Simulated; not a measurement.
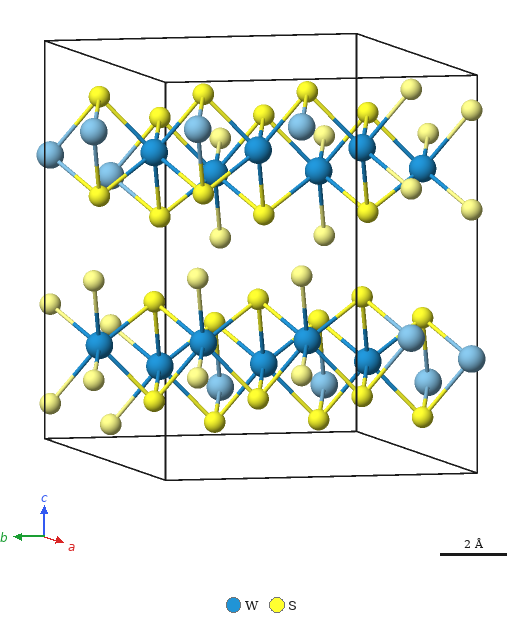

**Figure 1.** The input geometry (ball-and-stick view of the cell of the calculation, seen at an oblique angle; neighbours outside the cell are drawn fainter). An atom can appear more than once, as a periodic image. Near neighbours in the periodic cell (some may lie outside the picture): W has 6 S at 2.41 Å; W has 5 S at 2.41 Å; S has 3 W at 2.41 Å.

**W12S23 (charge +2): geometry relaxation (part 1 of 3)**

System: W12S23 (defect cell, 35 atoms in the cell, total charge +2).
Method: DFT, PBE, plane-wave PAW, default files, scalar-relativistic, no spin polarisation.

The structure derives from an entry of the Crystallography Open Database. It belongs to a series of runs on one base structure; here: S vacancy, charge +2, ions relaxed.

The program's output
```
Warning: output.stress: scf.convergence.dr2_threshold = 1e-7 eV (the SCF's general default) is looser than the 3.5e-9 eV advised for a printed stress (1e-10 eV for each atom of the cell: 35). What an SCF threshold leaves in a stress goes as its square root, and in the free energy as the threshold itself, and one threshold admits the most on a small cell: of the crystals measured, under no hybrid functional and no lock of the moments, on runs that ended without the residual-converged pass, on stresses that held no estimate of that error, the worst erred by over 100 MPa in a component at 1e-7 eV an atom and by under 5 at 1e-10. Every solve of this run answers to scf.convergence.dr2_threshold, and the tensor of one is reported: a single SCF on the reported geometry and on this run's grids (its basis.xc_grid and basis.ecutrho_ratio typed), with scf.convergence.dr2_threshold at 3.5e-9 eV or tighter, prints it and tightens no other solve. Else set scf.convergence.dr2_threshold to 3.5e-9 eV or tighter. The threshold is an SCF's pass mark: one that does not reach it within its budget of iterations ends unconverged, or closes short of it on a stop that the run arms, and scf.convergence.dr2_threshold's page says what that costs each kind of run
W: output.efg is read without spin–orbit coupling, which moves field gradients at and beside such atoms by some per cent and up to a factor of two; PAW files take it under magnetization.noncollinear and magnetization.spin_orbit
Engine: dft, aarch64-unknown-linux-gnu
Pseudopotentials: kind: paw
Pseudopotential: W, paw, valence charge 14, recommended cutoff 420 eV (normal), W.paw
Pseudopotential: S, paw, valence charge 6, recommended cutoff 420 eV (normal), S.paw
Functional definition: PBE
  parameter kappa = 0.804
  parameter beta = 0.06672455060314922
  exchange = pbe_x(kappa = kappa, mu = beta*pi^2/3)
  correlation = pbe_c(beta = beta)
Crystal: 35 atoms, lattice volume = 656.820 Å³
Basis set: ecut = 420 eV, 12797 PW (Γ), exchange–correlation on 90×128×180 points (8 copies of the dense FFT grid, shifted against one another)
Bands: 187, of which v1, the nominal top of the filled ones, is band 152 counted from 1 (151 counted from 0)
Symmetry: 1 space group operations
Space group: P1 (ITA 1), of the structure as read, at distance tolerance 8.7e-5 Å
k-points: 14 of 24 (time reversal used)
Non-local potential: W, projectors of the file, l = 0: 3, l = 1: 2, l = 2: 2, l = 3: 1
Non-local potential: S, projectors of the file, l = 0: 2, l = 1: 2, l = 2: 2
PAW form: soft (Blöchl's): semilocal exchange-correlation on the pseudo side does not see the compensation charge
PAW one-centre angular grid: W, 590 points (default); XC on 64 Gauss nodes
PAW one-centre angular grid: S, 110 points (default); XC on 64 Gauss nodes
Initial density: superposition of atomic densities (neutral atoms scaled as one to the charged cell's electrons: chi_scale 0, normalization atom), corrected by the library's trained network
Initial wavefunctions: pseudopotential atomic-orbital guess
Functional: x = pbe(κ = 0.804, μ = 0.2195149727645171), c = pbe(β = 0.06672455060314922)
SCF iter   1: F=—  HF=-145414.014660 eV  |F-HF|=—  |Δ(HF+E_count)|=         —  Δρ=2.02e-2  dr2=9.74e0  ethr=1.77e-3  ⟨swp⟩=6.6  Hψ=10335  notcnv=0  defer=192
preconditioner: auto → LDOS  [insulator: Δε(μ)=0.025 eV  Ē_g=7.970 eV  σ=0.010 eV  W_gap=0.55  n_scr=158 (ndim 8)  ℏωp=20.9 eV  f_vac=0.037  D(μ)=9.42/eV (n_scr^D=48)  ε∞_Penn≈7.9  β→1.0]
SCF iter   2: F=—  HF=-145425.945069 eV  |F-HF|=—  |Δ(HF+E_count)|=    1.19e1  Δρ=5.60e-2  dr2=1.05e2  ethr=1.77e-3  ⟨swp⟩=5.0  Hψ=5926  notcnv=0  defer=391  recentre
SCF iter   3: F=—  HF=-145412.625464 eV  |F-HF|=—  |Δ(HF+E_count)|=    1.33e1  Δρ=4.34e-3  dr2=2.96e-1  ethr=1.77e-3  ⟨swp⟩=3.4  Hψ=5517  notcnv=0  defer=380
SCF iter   4: F=—  HF=-145412.581033 eV  |F-HF|=—  |Δ(HF+E_count)|=   4.44e-2  Δρ=1.54e-3  dr2=4.12e-2  ethr=9.75e-5  ⟨swp⟩=3.1  Hψ=4054  notcnv=0  defer=391
SCF iter   5: F=—  HF=-145412.578952 eV  |F-HF|=—  |Δ(HF+E_count)|=   2.08e-3  Δρ=6.18e-4  dr2=4.56e-3  ethr=1.35e-5  ⟨swp⟩=2.7  Hψ=3550  notcnv=0  defer=391
SCF iter   6: F=—  HF=-145412.579211 eV  |F-HF|=—  |Δ(HF+E_count)|=   2.59e-4  Δρ=2.61e-4  dr2=7.94e-4  ethr=1.50e-6  ⟨swp⟩=2.0  Hψ=3404  notcnv=0  defer=391
SCF iter   7: F=—  HF=-145412.579359 eV  |F-HF|=—  |Δ(HF+E_count)|=   1.48e-4  Δρ=1.20e-4  dr2=1.93e-4  ethr=2.61e-7  ⟨swp⟩=2.0  Hψ=3223  notcnv=0  defer=391
SCF iter   8: F=—  HF=-145412.579390 eV  |F-HF|=—  |Δ(HF+E_count)|=   3.13e-5  Δρ=4.78e-5  dr2=7.76e-5  ethr=6.35e-8  ⟨swp⟩=2.0  Hψ=3340  notcnv=0  defer=391
SCF iter   9: F=—  HF=-145412.579394 eV  |F-HF|=—  |Δ(HF+E_count)|=   4.14e-6  Δρ=2.57e-5  dr2=2.97e-5  ethr=2.55e-8  ⟨swp⟩=2.0  Hψ=2608  notcnv=0  defer=391
SCF iter  10: F=-145412.579390 eV  HF=-145412.579394 eV  |F-HF|=4.62e-6  |Δ(HF+E_count)|=   1.28e-8  Δρ=1.14e-5  dr2=5.42e-6  ethr=7.40e-9  ⟨swp⟩=3.9  Hψ=6458  notcnv=0
SCF 1 converged in 10 iterations: F = -145412.579390 eV  dr2 = 5.42e-6
  greatest PAW one-centre occupation: 1.000 electrons in one spin orbital (limit 2), on the W atom at site 7 (counted from 0), in its partial waves of l = 0
relax step   1: F+E_penalty+E_count = -145412.57938986 eV  Δ(F+E_penalty+E_count) = +0.000e0 eV  max|allowed force component| = 7.132e-1 eV/Å  Δτ_max = 0.0000 Å  (10 SCF iters, dr2 threshold 2.25e-5 eV, accepted)
Initial density: handed on by an earlier stage of this run
Initial wavefunctions: those handed on with the density
iter 1 solved again at ethr=5.22e-4 eV; its pass at ethr=3.10e-3 eV (dr2=1.59e0 eV) is discarded
SCF iter   1: F=—  HF=-145412.735918 eV  |F-HF|=—  |Δ(HF+E_count)|=         —  Δρ=9.86e-3  dr2=1.61e0  ethr=5.22e-4  ⟨swp⟩=1.3  Hψ=9019  notcnv=0  defer=351
preconditioner: auto → LDOS  [insulator: Δε(μ)=0.028 eV  Ē_g=8.148 eV  σ=0.010 eV  W_gap=0.60  n_scr=158 (ndim 8)  ℏωp=20.9 eV  f_vac=0.038  D(μ)=10.74/eV (n_scr^D=58)  ε∞_Penn≈7.6  β→1.0]
SCF iter   2: F=—  HF=-145412.734796 eV  |F-HF|=—  |Δ(HF+E_count)|=   1.12e-3  Δρ=7.19e-3  dr2=1.24e0  ethr=5.22e-4  ⟨swp⟩=3.9  Hψ=4078  notcnv=0  defer=351
SCF iter   3: F=—  HF=-145412.553340 eV  |F-HF|=—  |Δ(HF+E_count)|=   1.81e-1  Δρ=1.81e-3  dr2=6.66e-2  ethr=4.07e-4  ⟨swp⟩=3.1  Hψ=4125  notcnv=0  defer=381
SCF iter   4: F=—  HF=-145412.546082 eV  |F-HF|=—  |Δ(HF+E_count)|=   7.26e-3  Δρ=6.85e-4  dr2=9.32e-3  ethr=2.19e-5  ⟨swp⟩=3.2  Hψ=3672  notcnv=0  defer=398
SCF iter   5: F=—  HF=-145412.544775 eV  |F-HF|=—  |Δ(HF+E_count)|=   1.31e-3  Δρ=3.96e-4  dr2=2.95e-3  ethr=3.07e-6  ⟨swp⟩=2.4  Hψ=3725  notcnv=0  defer=398
SCF iter   6: F=—  HF=-145412.544444 eV  |F-HF|=—  |Δ(HF+E_count)|=   3.31e-4  Δρ=1.46e-4  dr2=1.80e-4  ethr=9.71e-7  ⟨swp⟩=2.1  Hψ=3382  notcnv=0  defer=398
SCF iter   7: F=—  HF=-145412.544437 eV  |F-HF|=—  |Δ(HF+E_count)|=   6.26e-6  Δρ=7.36e-5  dr2=6.96e-5  ethr=5.91e-8  ⟨swp⟩=2.1  Hψ=3591  notcnv=0  defer=398
SCF iter   8: F=-145412.544427 eV  HF=-145412.544432 eV  |F-HF|=4.77e-6  |Δ(HF+E_count)|=   5.29e-6  Δρ=2.93e-5  dr2=7.48e-6  ethr=1.05e-8  ⟨swp⟩=4.1  Hψ=8199  notcnv=0
SCF 2 converged in 8 iterations: F = -145412.544427 eV  dr2 = 7.48e-6
[... from here on the iterations of each SCF are left out, up to the last one ...]
relax step   2: F+E_penalty+E_count = -145412.54442739 eV  Δ(F+E_penalty+E_count) = +3.496e-2 eV  max|allowed force component| = 9.787e-1 eV/Å  Δτ_max = 0.1536 Å  (8 SCF iters, dr2 threshold 3.18e-5 eV, rejected (line search))
preconditioner: auto → LDOS  [insulator: Δε(μ)=0.032 eV  Ē_g=8.156 eV  σ=0.010 eV  W_gap=0.66  n_scr=158 (ndim 8)  ℏωp=20.9 eV  f_vac=0.036  D(μ)=5.52/eV (n_scr^D=18)  ε∞_Penn≈7.6  β→1.0]
SCF 3 converged in 11 iterations: F = -145412.738327 eV  dr2 = 3.72e-8
relax step   3: F+E_penalty+E_count = -145412.73832726 eV  Δ(F+E_penalty+E_count) = -1.589e-1 eV  max|allowed force component| = 1.099e-1 eV/Å  Δτ_max = 0.0738 Å  (11 SCF iters, accepted)
preconditioner: auto → LDOS  [insulator: Δε(μ)=0.033 eV  Ē_g=8.156 eV  σ=0.010 eV  W_gap=0.67  n_scr=158 (ndim 8)  ℏωp=20.9 eV  f_vac=0.037  D(μ)=5.26/eV (n_scr^D=18)  ε∞_Penn≈7.6  β→1.0]
SCF 4 converged in 9 iterations: F = -145412.731134 eV  dr2 = 9.29e-8
relax step   4: F+E_penalty+E_count = -145412.73113397 eV  Δ(F+E_penalty+E_count) = +7.193e-3 eV  max|allowed force component| = 3.830e-1 eV/Å  Δτ_max = 0.0383 Å  (9 SCF iters, rejected (line search))
SCF iter   1: F=—  HF=-145412.744034 eV  |F-HF|=—  |Δ(HF+E_count)|=         —  Δρ=9.11e-4  dr2=9.10e-3  ethr=4.22e-5  ⟨swp⟩=3.0  Hψ=4834  notcnv=0  defer=394
preconditioner: auto → LDOS  [metal: Δε(μ)=0.021 eV  Ē_g=8.151 eV  σ=0.010 eV  W_gap=0.49  n_scr=158 (ndim 8)  ℏωp=20.9 eV  f_vac=0.037  D(μ)=6.46/eV (n_scr^D=26)  β→1.0]
SCF iter   2: F=—  HF=-145412.745797 eV  |F-HF|=—  |Δ(HF+E_count)|=   1.76e-3  Δρ=7.62e-4  dr2=2.43e-2  ethr=2.99e-6  ⟨swp⟩=3.0  Hψ=5025  notcnv=0  defer=394
SCF iter   3: F=—  HF=-145412.743008 eV  |F-HF|=—  |Δ(HF+E_count)|=   2.79e-3  Δρ=2.64e-4  dr2=3.19e-3  ethr=2.99e-6  ⟨swp⟩=3.1  Hψ=4224  notcnv=0  defer=394
SCF iter   4: F=—  HF=-145412.742686 eV  |F-HF|=—  |Δ(HF+E_count)|=   3.22e-4  Δρ=8.61e-5  dr2=1.46e-4  ethr=1.05e-6  ⟨swp⟩=2.0  Hψ=3241  notcnv=0  defer=394
SCF iter   5: F=—  HF=-145412.742656 eV  |F-HF|=—  |Δ(HF+E_count)|=   3.03e-5  Δρ=2.91e-5  dr2=1.53e-5  ethr=4.79e-8  ⟨swp⟩=2.0  Hψ=3533  notcnv=0  defer=394
SCF iter   6: F=—  HF=-145412.742311 eV  |F-HF|=—  |Δ(HF+E_count)|=   3.45e-4  Δρ=1.36e-5  dr2=3.30e-6  ethr=5.04e-9  ⟨swp⟩=2.0  Hψ=3550  notcnv=0  defer=394
SCF iter   7: F=—  HF=-145412.742311 eV  |F-HF|=—  |Δ(HF+E_count)|=   1.15e-7  Δρ=5.69e-6  dr2=3.28e-7  ethr=1.08e-9  ⟨swp⟩=2.0  Hψ=3318  notcnv=0  defer=394
SCF iter   8: F=-145412.742311 eV  HF=-145412.742311 eV  |F-HF|=2.65e-8  |Δ(HF+E_count)|=   5.16e-8  Δρ=2.76e-6  dr2=8.30e-8  ethr=3.29e-11  ⟨swp⟩=5.0  Hψ=9096  notcnv=0
SCF 5 converged in 8 iterations: F = -145412.742311 eV  dr2 = 8.30e-8
relax step   5: F+E_penalty+E_count = -145412.74231068 eV  Δ(F+E_penalty+E_count) = -3.983e-3 eV  max|allowed force component| = 1.067e-2 eV/Å  Δτ_max = 0.0191 Å  (8 SCF iters, accepted)
```

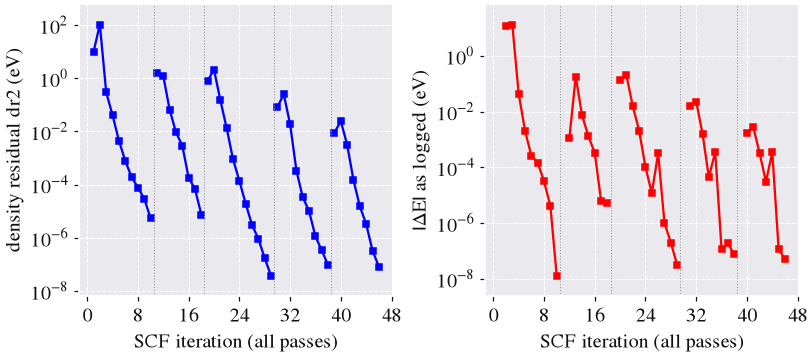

**Figure 2.** Convergence of the self-consistent field: density residual dr2 and size of the energy change against the SCF iteration. The dotted lines part the SCF passes of the relaxation: geometry steps, rejected trials and re-solves on a re-selected basis. The 5 passes take 8 to 11 iterations each, 46 in all.

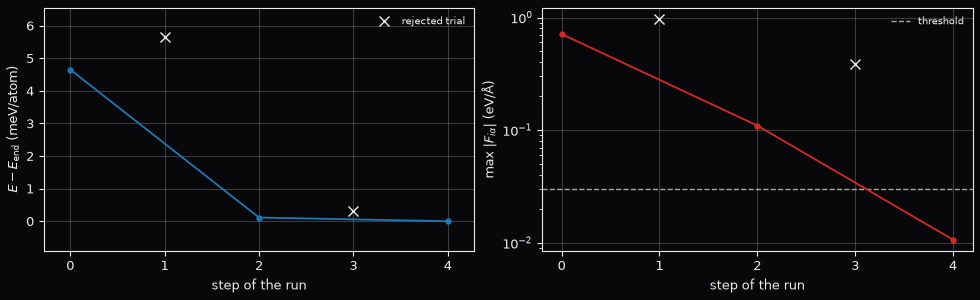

**Figure 3.** Progress of the relaxation, step by step (the first geometry is step 0 here and step 1 in the log).

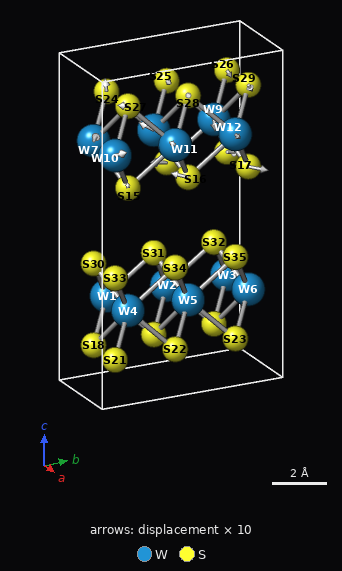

**Figure 4.** The starting structure with the displacements as white arrows, magnified 10 times (ball-and-stick view of the cell of the calculation, seen slightly off an axis). The atom that moves furthest is S17 (0.080 Å). Largest moves by element: S 0.080 Å, W 0.070 Å. The cell doesn't change. Distances before and after: W12–S16 2.411 → 2.454 Å, W8–S24 2.411 → 2.382 Å, W9–S17 2.411 → 2.437 Å, W10–S24 2.411 → 2.385 Å. Among the angles that change: S13–W9–S14 82.5° → 86.1°, S15–W10–S29 135.2° → 131.9°, W7–S27–W10 82.5° → 85.9°. The energy falls by 4.7 meV per atom in 4 geometry steps. The largest force component goes from 0.71 to 0.011 eV/Å. The line search rejected the trial steps at points 1, 3 (counted from 0) and went back. (Atoms are counted from 1 in the order of the input.)

```
NSCF: frozen V_eff on 14 k-points
the band table was solved once a step of the walk had ended and its energy, with any forces and stress, was formed, with the checks that follow a solve (11876 applications of the Hamiltonian). They found nothing against the state; the energy, forces and stress were not computed again (output.eigenvalues in the input reference)
SCF converged after 8 iterations
Free energy (F): -145412.742311 eV
Harris-Foulkes:  -145412.742311 eV  (|F-HF|=2.65e-8)
Internal energy: -145412.740330 eV  (E = F + TS)
E sigma→0 (E₀):  -145412.741320 eV
Entropy (-TS):   -0.001981 eV (-0.057 meV/atom)
Fermi energy:    10.213868 eV
--- Per-component energies (eV) ---
  E_band       = -2529.702995
  E_kinetic    = 7834.395233
  E_local      = -22161.835675  (includes V_loc(G=0)·N_el)
  E_nonlocal   = 654.245443
  E_hartree    = 8805.403549
  E_xc         = -5419.636503
  E_vxc        = -4854.932662  (∫ρ·V_xc dr)
  E_paw        = -116553.600001  (= ΣΔE_a)
  E_vpaw       = -1612.380848  (= ΣTr[D̂ρ^β])
  E_aug_tail   = -0.000718  (compensation charges beyond the density's cutoff)
  E_ewald      = -18571.711658
  E_smearing   = -0.001981  (= −TS)
  E_closure    = 0.000000  (closes the sum)
  E_deformation_potential = 33.973191  (in the stress; not in F)
  Σ components = -145412.742311   (vs F -145412.742311, Δ=0.00e0)
--- Forces (eV/Å), atoms counted from 1 ---
  atom   1  W     -0.00121300    -0.00138656    -0.00446122
  atom   2  W     -0.00112063    -0.00066698    -0.00351584
  atom   3  W     -0.00149050    -0.00394673    -0.00191971
  atom   4  W     -0.00123406     0.00080379    -0.00704190
  atom   5  W     -0.00241660    -0.00231012    -0.00358434
  atom   6  W     -0.00067964    -0.00375236    -0.00094177
  atom   7  W      0.00527933    -0.00274516    -0.00482159
  atom   8  W     -0.00007441    -0.00541650     0.00597168
  atom   9  W     -0.00467210     0.00427907     0.00115500
  atom  10  W     -0.00591248     0.00050598    -0.00709151
  atom  11  W      0.00257218    -0.00574625     0.00512192
  atom  12  W      0.00870862    -0.00351109    -0.00560346
  atom  13  S      0.00136561     0.00764368     0.00105785
  atom  14  S     -0.00069572    -0.00099841    -0.00178915
  atom  15  S     -0.00036894    -0.00306721     0.00344792
  atom  16  S      0.00006300     0.01066893     0.00182737
  atom  17  S     -0.00837447    -0.00239210     0.00695081
  atom  18  S     -0.00104259     0.00206896    -0.00241441
  atom  19  S      0.00097232     0.00109239    -0.00353192
  atom  20  S     -0.00030462    -0.00063451    -0.00366300
  atom  21  S      0.00156050     0.00149843    -0.00167106
  atom  22  S      0.00001778     0.00151019    -0.00345646
  atom  23  S      0.00149431     0.00101001    -0.00218326
  atom  24  S      0.00097378     0.00153635     0.00413050
  atom  25  S      0.00148391     0.00242093     0.00137153
  atom  26  S      0.00425889    -0.00203895     0.00718659
  atom  27  S     -0.00056190     0.00343903     0.00501195
  atom  28  S     -0.00245419    -0.00248062     0.00551728
  atom  29  S     -0.00039536    -0.00299717     0.00128429
  atom  30  S     -0.00006282     0.00250015     0.00501409
  atom  31  S      0.00126882    -0.00118214     0.00221168
  atom  32  S      0.00117575     0.00144720    -0.00266713
  atom  33  S      0.00158594     0.00247106     0.00520187
  atom  34  S      0.00043080     0.00116912    -0.00087850
  atom  35  S     -0.00013741    -0.00082832    -0.00116528
  max |Σ_I F_I| component: 6.09e-5 eV/Å
--- Stress (GPa, compression-positive) ---
        1.208488      -0.017303       0.004136
       -0.017303       1.060928      -0.014648
        0.004136      -0.014648       1.876517
  P = ⅓ Tr σ = 1.3820 GPa (13.820 kbar)
```

Timing: the run behind this (35 atoms in its input) took 5.9 min (wall time) on 4 threads of Arm Neoverse V1, with a peak memory of 3.5 GiB. Command: `dft run input.yaml --threads 4 --pin off --max-ram 8192MiB --backend cpu --events-out ev --progress --plain --runs-dir out`. The host was shared with other jobs. The program was a development build.
